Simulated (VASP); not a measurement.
# MnSi: zone-centre modes as displacements

Brownleeite (MnSi, space group P2₁3, No. 198), a = 4.698 Å. Drawn is one of the zone-centre modes. The arrows give direction and relative size of each atom's displacement. Modes computed with PBEsol+D3(BJ)+U in VASP (6 × 6 × 6 k-points), at the computed lattice constants.

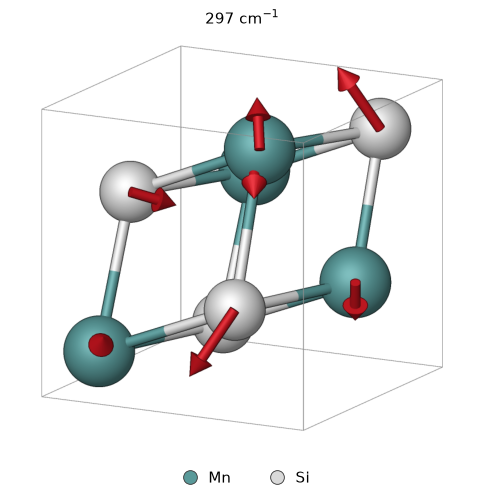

The mode at 297 cm⁻¹ is threefold, so the motion can also point elsewhere; in it Si has 51 % of the kinetic energy.

The run is spin-polarised.

Cost of the run (VASP, finite displacements, PBEsol+U+D3(BJ), spin-polarised, MnSi, 8 atoms, k-mesh 6×6×6, cutoff 450 eV): 17 min of wall time on 8 MPI ranks of AMD EPYC 7R43 (Zen 3), shared host.
